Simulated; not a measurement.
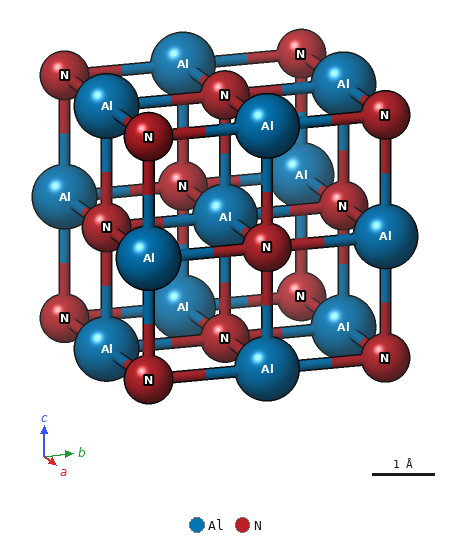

The input geometry (ball-and-stick view of the cell 4 times as large as that of the calculation, set on its symmetry axes, seen slightly off an axis). Near neighbours in the crystal (not all of them lie inside the picture): Al has 6 N at 2.04 Å; N has 6 Al at 2.04 Å.

Run report: AlN, single-point calculation

AlN (Fm-3m, 2 atoms in the cell), computed with DFT, PBE, plane waves, PAW, no spin polarisation.

The structure derives from a Materials Project entry.

Input file
```yaml
crystal:
  lattice:
    - [0.0, 2.03534645, 2.03534645]
    - [2.03534645, 0.0, 2.03534645]
    - [2.03534645, 2.03534645, 0.0]
  atoms:
    - { symbol: Al, position: [0.5, 0.5, 0.5] }
    - { symbol: "N", position: [0.0, 0.0, 0.0] }
basis:
  ecutwfc: 420
kpoints:
  mp_grid: { grid: [4, 4, 4] }
  band_path:
    path:
      - [[0.0, 0.0, 0.0], [0.5, 0.0, 0.5], [0.625, 0.25, 0.625]]
      - [[0.375, 0.375, 0.75], [0.0, 0.0, 0.0], [0.5, 0.5, 0.5], [0.5, 0.25, 0.75], [0.5, 0.0, 0.5]]
    npoints: 14
hamiltonian:
  xc: pbe
scf:
  occupations: { method: fixed }
  n_extra_bands: 6
output:
  forces: true
  stress: true
  eigenvalues: true
  populations: true
  dos: { projected: true, de: 0.02, nscf_kmesh: { grid: [6, 6, 6] } }
  bader: true
  write_density: true
  write_potential: true
  elf: true
  volumetric_format: npy
```

Run as:
```bash
dft run input.yaml --threads 1 --pin off --max-ram 2560MiB --backend cpu --events-out ev --progress --plain --runs-dir out
```

Log
```
scf.n_extra_bands = 6 over 4 filled bands (N_el = 8.0): the run solves 10 bands
Engine: dft, x86_64-unknown-linux-gnu
Pseudopotentials: kind: paw
Pseudopotential: Al, paw, valence charge 3, recommended cutoff 420 eV (normal), Al.paw
Pseudopotential: N, paw, valence charge 5, recommended cutoff 420 eV (normal), N.paw
Functional definition: PBE
  parameter kappa = 0.804
  parameter beta = 0.06672455060314922
  exchange = pbe_x(kappa = kappa, mu = beta*pi^2/3)
  correlation = pbe_c(beta = beta)
Crystal: 2 atoms, lattice volume = 16.863 Å³
Basis set: ecut = 420 eV, 331 PW (Γ), exchange–correlation on 40×40×40 points (8 copies of the dense FFT grid, shifted against one another)
Bands: 10, of which v1, the nominal top of the filled ones, is band 4 counted from 1 (3 counted from 0)
Symmetry: 48 space group operations
Space group: Fm-3m (ITA 225), of the structure as read, at distance tolerance 2.6e-5 Å
k-points: 8 of 64
Non-local potential: Al, projectors of the file, l = 0: 2, l = 1: 2, l = 2: 1
Non-local potential: N, projectors of the file, l = 0: 2, l = 1: 2, l = 2: 1
PAW form: soft (Blöchl's): semilocal exchange-correlation on the pseudo side does not see the compensation charge
PAW one-centre angular grid: Al, 110 points (default); XC on 64 Gauss nodes
PAW one-centre angular grid: N, 110 points (default); XC on 64 Gauss nodes
Initial density: superposition of atomic densities (neutral atoms: chi_scale 0, normalization atom), corrected by the library's trained network
Initial wavefunctions: pseudopotential atomic-orbital guess
Functional: x = pbe(κ = 0.804, μ = 0.2195149727645171), c = pbe(β = 0.06672455060314922)
SCF iter   1: F=—  HF=-923.835114 eV  |F-HF|=—  |Δ(HF+E_count)|=         —  Δρ=3.90e-3  dr2=2.43e-3  ethr=1.77e-3  ⟨swp⟩=4.0  Hψ=439  notcnv=0  defer=23
preconditioner: auto → none  [insulator: Δε(μ)=4.433 eV  Ē_g=19.201 eV  n_scr=0 (ndim 8)  ℏωp=25.6 eV  f_vac=0.000  ε∞_Penn≈2.8]
SCF iter   2: F=—  HF=-923.834581 eV  |F-HF|=—  |Δ(HF+E_count)|=   5.33e-4  Δρ=1.44e-3  dr2=2.15e-4  ethr=3.04e-5  ⟨swp⟩=2.8  Hψ=179  notcnv=0  defer=28
SCF iter   3: F=—  HF=-923.834545 eV  |F-HF|=—  |Δ(HF+E_count)|=   3.57e-5  Δρ=4.55e-4  dr2=1.38e-5  ethr=2.69e-6  ⟨swp⟩=2.4  Hψ=106  notcnv=0  defer=25
SCF iter   4: F=—  HF=-923.834572 eV  |F-HF|=—  |Δ(HF+E_count)|=   2.65e-5  Δρ=3.04e-5  dr2=1.03e-7  ethr=1.73e-7  ⟨swp⟩=2.5  Hψ=90  notcnv=0  defer=16
iter 5 did not close the SCF: its close was put off for the readings that it lacked (scf_convergence_deferred on its scf_iter line)
SCF iter   5: F=-923.834572 eV  HF=-923.834572 eV  |F-HF|=1.09e-9  |Δ(HF+E_count)|=   1.17e-8  Δρ=4.59e-6  dr2=8.95e-10  ethr=1.29e-9  ⟨swp⟩=2.4  Hψ=97  notcnv=0  defer=17
SCF iter   6: F=-923.834572 eV  HF=-923.834572 eV  |F-HF|=1.41e-11  |Δ(HF+E_count)|=   1.25e-9  Δρ=5.91e-7  dr2=2.23e-11  ethr=1.12e-11  ⟨swp⟩=8.0  Hψ=502  notcnv=0
SCF 1 converged in 6 iterations: F = -923.834572 eV  dr2 = 2.23e-11
  greatest PAW one-centre occupation: 0.781 electrons in one spin orbital (limit 2), on the N atom at site 1 (counted from 0), in its partial waves of l = 0
NSCF: frozen V_eff on 86 k-points
NSCF: frozen V_eff on 16 k-points
SCF converged after 6 iterations
Free energy (F): -923.834572 eV
Harris-Foulkes:  -923.834572 eV  (|F-HF|=1.41e-11)
Internal energy: -923.834572 eV  (E = F + TS)
E sigma→0 (E₀):  -923.834572 eV
Fermi energy:    10.996751 eV
--- Per-component energies (eV) ---
  E_band       = 37.577986
  E_kinetic    = 162.367065
  E_local      = -171.648574  (includes V_loc(G=0)·N_el)
  E_nonlocal   = 53.990846
  E_hartree    = 62.657509
  E_xc         = -102.918057
  E_vxc        = -109.562201  (∫ρ·V_xc dr)
  E_paw        = -594.747340  (= ΣΔE_a)
  E_vpaw       = -22.884319  (= ΣTr[D̂ρ^β])
  E_aug_tail   = 0.000098  (compensation charges beyond the density's cutoff)
  E_ewald      = -333.536119
  E_smearing   = -0.000000  (= −TS)
  E_closure    = -0.000000  (closes the sum)
  Σ components = -923.834572   (vs F -923.834572, Δ=0.00e0)
--- Forces (eV/Å), atoms counted from 1 ---
  atom   1  Al     0.00000000    -0.00000000    -0.00000000
  atom   2  N     -0.00000000     0.00000000    -0.00000000
  max |Σ_I F_I| component: 3.94e-31 eV/Å
--- Stress (GPa, compression-positive) ---
        0.009440      -0.000000      -0.000000
       -0.000000       0.009440      -0.000000
       -0.000000      -0.000000       0.009440
  P = ⅓ Tr σ = 0.0094 GPa (0.094 kbar)
--- Band table (eV; the first three rows and the last of 8) ---
  k-point 0: bands = ["-6.3798", "10.9968", "10.9968", "10.9968", "16.3580", "22.9897", "22.9897", "22.9897", "28.1477", "28.4586"]
  k-point 1: bands = ["-5.1760", "6.6857", "10.4236", "10.4236", "17.6615", "21.9285", "23.1164", "23.1164", "26.9043", "26.9043"]
  k-point 2: bands = ["-3.1940", "2.7957", "9.9465", "9.9465", "16.9774", "21.8067", "21.8067", "23.9916", "26.7502", "31.2294"]
  k-point 7: bands = ["-2.0893", "5.3870", "5.3870", "7.1205", "18.8650", "21.5677", "21.5677", "22.9807", "29.9193", "29.9193"]
--- Löwdin populations: 2 sites ---
  site symbol       q [e]
     0     Al      1.9069
     1      N      6.0168
  spilling = 0.009538 (of n_electrons = 8.000000)
--- Bader charges: 2 sites ---
  site symbol  charge [e]  shift [e]
     0     Al      2.4924     0.0009
     1      N     -2.4924     0.0009
  estimated error of the sums over rays = 3.2e-4 e
```

File bader_charges.tsv
```
# site	symbol	x_ang	y_ang	z_ang	partial_charge_e	electrons	volume_ang3	relative_density_drop	shared_charge_e	partial_wave_shift_e
# quadrature_error_electrons = 3.2e-4
0	Al	2.0353	2.0353	2.0353	2.49243	10.50757	3.41	-	2.49243	0.00086
1	N	0.0000	0.0000	0.0000	-2.49243	9.49243	13.46	-	-2.49243	0.00086
```

Results in brief

| quantity | value |
| --- | --- |
| outcome | converged |
| space group (tolerance 0.01 Å) | Fm-3m (225) |
| electrons treated | 8 |
| free energy | −923.8346 eV |
| Fermi energy | 10.997 eV |
| gap on the k-point mesh | 4.38 eV |
| gap on the band path | 4.38 eV |
| pressure | 0.01 GPa |
| largest force (length of the vector) | under 0.001 eV/Å |
| hardware | 1 thread of AMD EPYC (Zen 3), 189 GiB of memory available, shared host |
| wall time | 32 s |
| peak memory | 0.28 GiB |

These settings are looser than, or depart from, a standard set-up, so the numbers are not reference values for this system.
